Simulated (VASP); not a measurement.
# How the atoms sit in PtTe

PtTe (space group P6₃/mmc, No. 194), a = 4.226 Å and c = 5.526 Å. Cell and atoms were relaxed with PBEsol in VASP.

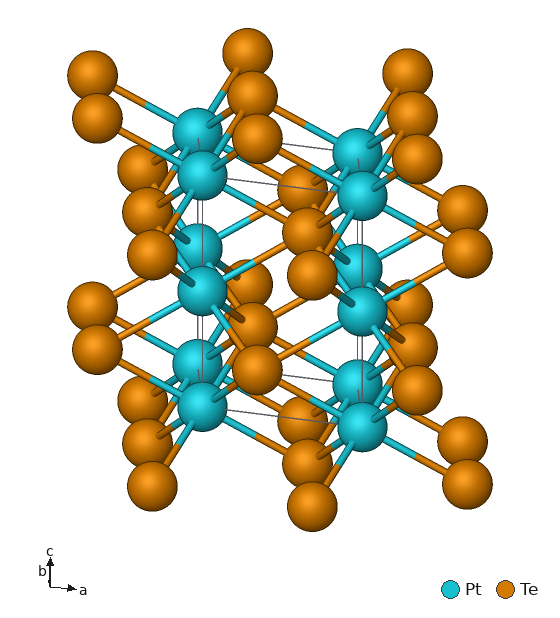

Atoms beyond the cell are drawn where they complete the neighbours of those inside.

Around each Pt lie six Te, at the corners of a distorted octahedron, 2.80 Å away. The PtTe₆ octahedra share faces, edges and corners with one another. Each Te is bound to six Pt. Taken together, the bonds run through the whole crystal in three dimensions.

The conventional cell holds 2 formula units in 85.5 Å³, which makes a density of 12.54 g/cm³.

Measured cost: 2.7 min on 2 MPI ranks of AMD EPYC 7R43 (Zen 3), shared host (VASP, cell relaxation, PBEsol, TePt, 4 atoms, k-mesh 6×6×4, cutoff 520 eV).
